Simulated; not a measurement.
# C on the Zn site in ZnS: how the atoms around it move

C on the Zn site in ZnS, a crystal with space group F4̄3m: charge state +2, in a supercell of 54 atoms. The atoms were relaxed with r²SCAN.

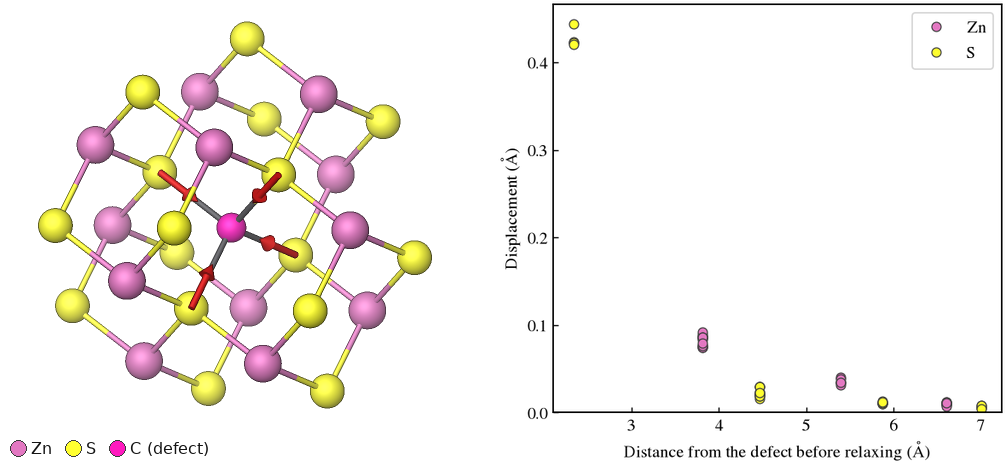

Left: the surroundings of the defect before relaxing, with arrows 3 times as long as the displacements. Right: how far each other atom moves.

The nearest neighbours of the C atom are four S. Their distance from it shrinks from 2.33 to 1.91 Å on average. The largest displacement of another atom is 0.44 Å; beyond 5.7 Å, half the shortest distance between a defect and its periodic image, no atom moves by more than 0.02 Å.

Run time: 3 min on 4 threads of Arm Neoverse V2, shared host (relaxation of atoms, r2SCAN, Zn26CS27, 54 atoms, charge +2, k-mesh 1×1×1, cutoff 500 eV).
